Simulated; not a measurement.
**BeH₃− (singlet): correlated methods under varied settings at scale of all distances = 1.108**

Aim: run BeH₃− (singlet) at one geometry under a spread of methods and options, and see what each costs and gives.

The runs use an electronic-structure code, Gaussian basis; the settings change from run to run.

20 further runs of the same task are left out: 6 for a known fault of the program, 11 that didn't finish, 3 set aside as unsound or not needed.

### 1 What is computed

The geometry derives from a PBE0/def2-TZVPD stationary point (not a proven minimum). All distances are scaled together.

4 atoms, charge -1, spin multiplicity 1.

Atoms are counted from 1 here; the program's logs count them from 0.

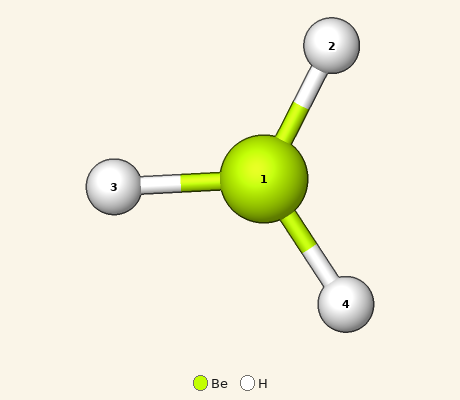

The structure; beryllium green, hydrogen white; atoms are numbered from 1 in the order of the file.

### 2 HF/6-31G

Input file in.yaml:

```yaml
crystal:
  periodic: [false, false, false]
  atoms:
    - {symbol: Be, position_ang: [0.000000, 0.000000, 0.000000]}
    - {symbol: H, position_ang: [1.579357, 0.015838, 0.000000]}
    - {symbol: H, position_ang: [-0.803395, 1.359840, -0.003546]}
    - {symbol: H, position_ang: [-0.775962, -1.375678, 0.003546]}
basis:
  gaussian: {orbitals: 6-31G, fitting: {mean_field: def2-universal-jkfit}}
total_charge: -1
magnetization: {spin_polarized: false}
hamiltonian: {xc: hf, pseudopotentials: {relativity: scalar}}
scf: {lower_state_search: full}
output: {forces: true, orbitals: {seedname: orbitals}}
```

Run with:

```
$ dft run in.yaml --threads 1 --pin off --events-out ev --progress --plain --max-ram 2393MiB
```

The log of the run:

```text
Functional definition: HF
  name "HF"
  cite "Fock, Z. Phys. 61, 126 (1930) doi:10.1007/BF01340294"
  parent pbe
  exchange = exact_x
  correlation = 0
105 factors; integrals over basis functions are off by at most 1.3e-1 eV
mean field evaluation 1: about -443.2399 eV, gradient 8.9e0 eV
mean field evaluation 2: about -443.7952 eV, gradient 2.6e0 eV
mean field evaluation 4: about -443.8501 eV, gradient 2.2e-1 eV
mean field evaluation 8: about -443.8505 eV, gradient 1.8e-5 eV
mean field -443.85051132 eV, -16.3112054382 hartree, gradient 1.8e-5 eV, S^2 0.000000; 0 other end points of the search recorded, 0 dependent functions left out
the calculation of the forces begins
reference -443.85051132 eV, -16.3112054382 hartree; 4, 4 occupied and 11, 11 virtual orbitals, 105 factors
Total energy: -443.85051132 eV, -16.3112054382 hartree
Relativity: scalar
Atom 0 at     0.000000     0.000000     0.000000 Å, force    -0.000001    -0.000000    -0.000000 eV/Å
Atom 1 at     1.579357     0.015838     0.000000 Å, force    -1.157121    -0.011604     0.000000 eV/Å
Atom 2 at    -0.803395     1.359840    -0.003546 Å, force     0.588610    -0.996292     0.002598 eV/Å
Atom 3 at    -0.775962    -1.375678     0.003546 Å, force     0.568511     1.007896    -0.002598 eV/Å
Dipole moment:     0.000000     0.000000    -0.000000 e Å
```

Wall time 0.06 s (1 thread of Arm Neoverse V1, shared host).

### 3 MP2 on RHF/x2c-TZVPPall

Input file in.yaml:

```yaml
crystal:
  periodic: [false, false, false]
  atoms:
    - {symbol: Be, position_ang: [0.000000, 0.000000, 0.000000]}
    - {symbol: H, position_ang: [1.579357, 0.015838, 0.000000]}
    - {symbol: H, position_ang: [-0.803395, 1.359840, -0.003546]}
    - {symbol: H, position_ang: [-0.775962, -1.375678, 0.003546]}
basis:
  gaussian: {orbitals: x2c-TZVPPall}
total_charge: -1
magnetization: {spin_polarized: false}
correlation: {method: mp2, electrons: outside_noble_gas}
output: {forces: true}
```

The command is unchanged.

The log of the run, shortened:

```text
Functional definition: HF
  name "HF"
  cite "Fock, Z. Phys. 61, 126 (1930) doi:10.1007/BF01340294"
  parent pbe
[...]
358 factors; integrals over basis functions are off by at most 1.1e-3 eV
[...]
mean field -444.50686372 eV, -16.3353259440 hartree, gradient 2.6e-6 eV, S^2 0.000000; 0 other end points of the search recorded, 0 dependent functions left out
1 core orbitals not correlated: weight in the atoms' cores, before any rotation towards them, 1.000 or more for the frozen orbitals, at most 0.000 for the correlated occupied ones
reference -444.50686372 eV, -16.3353259440 hartree; 3, 3 occupied and 57, 57 virtual orbitals, 358 factors
second order -2.46061243 eV of doubles, -0.00000000 eV of singles
[...]
Total energy: -446.96747615 eV, -16.4257517829 hartree
Relativity: scalar
Atom 0 at     0.000000     0.000000     0.000000 Å, force    -0.000000    -0.000000    -0.000000 eV/Å
Atom 1 at     1.579357     0.015838     0.000000 Å, force    -1.258130    -0.012617     0.000000 eV/Å
Atom 2 at    -0.803395     1.359840    -0.003546 Å, force     0.639992    -1.083262     0.002825 eV/Å
Atom 3 at    -0.775962    -1.375678     0.003546 Å, force     0.618139     1.095879    -0.002825 eV/Å
Dipole moment:     0.000000     0.000000     0.000000 e Å
```

Run time: 0.33 s. Hardware: 1 thread of Arm Neoverse V1, shared host.

### 4 CISD/pcseg-2

in.yaml, as its differences from that of step 3:

```diff
@@ -8,6 +8,6 @@
 basis:
-  gaussian: {orbitals: x2c-TZVPPall}
+  gaussian: {orbitals: pcseg-2}
 total_charge: -1
-magnetization: {spin_polarized: false}
-correlation: {method: mp2, electrons: outside_noble_gas}
+correlation: {active_space: {ras: {orbitals: [4, 0, 53], electrons: 8, max_holes: 2, max_particles: 2}, fixed_orbitals: true}}
+scf: {lower_state_search: light}
 output: {forces: true}
```

Same command.

The log of the run, shortened:

```text
Functional definition: HF
  name "HF"
  cite "Fock, Z. Phys. 61, 126 (1930) doi:10.1007/BF01340294"
  parent pbe
[...]
369 factors; integrals over basis functions are off by at most 9.3e-4 eV
[...]
mean field -444.48595394 eV, -16.3345575238 hartree, gradient 2.5e-6 eV, S^2 0.000000; 0 other end points of the search recorded, 0 dependent functions left out
reference -444.48595394 eV, -16.3345575238 hartree; 4, 4 occupied and 53, 53 virtual orbitals, 369 factors
state -447.45090308 eV, -16.4435173951 hartree
[...]
Total energy: -447.45090308 eV, -16.4435173951 hartree
Atom 0 at     0.000000     0.000000     0.000000 Å, force    -0.000000    -0.000000    -0.000000 eV/Å
Atom 1 at     1.579357     0.015838     0.000000 Å, force    -1.313513    -0.013172     0.000000 eV/Å
Atom 2 at    -0.803395     1.359840    -0.003546 Å, force     0.668164    -1.130947     0.002949 eV/Å
Atom 3 at    -0.775962    -1.375678     0.003546 Å, force     0.645349     1.144120    -0.002949 eV/Å
Dipole moment:     0.000000     0.000000     0.000000 e Å
```

Wall time 2.7 s (1 thread of Arm Neoverse V1, shared host); peak memory 0.34 GiB.

From the report: 18,009 determinants.

### 5 BCCD(T) on UHF/6-31G

Input file in.yaml:

```yaml
crystal:
  periodic: [false, false, false]
  atoms:
    - {symbol: Be, position_ang: [0.000000, 0.000000, 0.000000]}
    - {symbol: H, position_ang: [1.579357, 0.015838, 0.000000]}
    - {symbol: H, position_ang: [-0.803395, 1.359840, -0.003546]}
    - {symbol: H, position_ang: [-0.775962, -1.375678, 0.003546]}
basis:
  gaussian: {orbitals: 6-31G}
total_charge: -1
magnetization: {spin_polarized: true, initial_magnetization: 0}
correlation: {method: bccd_t, electrons: outside_noble_gas, diis_vectors: 4}
scf: {lower_state_search: off}
```

The command is unchanged.

The log of the run, shortened:

```text
Functional definition: HF
  name "HF"
  cite "Fock, Z. Phys. 61, 126 (1930) doi:10.1007/BF01340294"
  parent pbe
[...]
221 factors; integrals over basis functions are off by at most 2.2e-4 eV
[...]
mean field -443.78192583 eV, -16.3086849682 hartree, gradient 2.4e-6 eV, S^2 0.000000; 0 other end points of the search recorded, 0 dependent functions left out
1 core orbitals not correlated: weight in the atoms' cores, before any rotation towards them, 1.000 or more for the frozen orbitals, at most 0.000 for the correlated occupied ones
reference -443.78192583 eV, -16.3086849682 hartree; 3, 3 occupied and 11, 11 virtual orbitals, 221 factors
second order -1.18013193 eV of doubles, -0.00000000 eV of singles
cycle   1  -1.49204935 eV  change   -3.1e-1 eV  update   4.9e-2
[...]
cycle   8  -1.64784608 eV  change   -4.0e-6 eV  update   3.2e-6
perturbative correction -0.02159691 eV, -0.0007936719 hartree
Total energy: -445.45136882 eV, -16.3700358665 hartree
Checks for a lower state left out: stability, starts, cluster_reference, orbital_swaps, neighbouring_geometries, increment
```

Run time: 0.3 s. Hardware: 1 thread of Arm Neoverse V1, shared host.

From the report: ⟨S²⟩ of the determinant 0.000 (pure singlet: 0.00); correlation -1.6694 eV; largest double amplitude 0.04.

### 6 The runs in one table

| level | correlated | functions | energy (eV) | time |
| --- | --- | --- | --- | --- |
| HF/6-31G (relativity set) |  | 15 | -443.8505 | 0.06 s |
| MP2 on RHF/x2c-TZVPPall | outside noble gas | 61 | -446.9675 | 0.33 s |
| CISD/pcseg-2 | all | 57 | -447.4509 | 2.7 s |
| BCCD(T) on UHF/6-31G | outside noble gas | 15 | -445.4514 | 0.3 s |

### 7 What came out

| quantity | value |
| --- | --- |
| runs | 4 |
| quickest | HF/6-31G (relativity set), 0.06 s |
| slowest | CISD/pcseg-2, 2.7 s |

Total energies in different bases, with other cores or another treatment of relativity can't be set against each other. CISD/pcseg-2 took 45 times as long as HF/6-31G (relativity set); the jobs differ in more than the method.
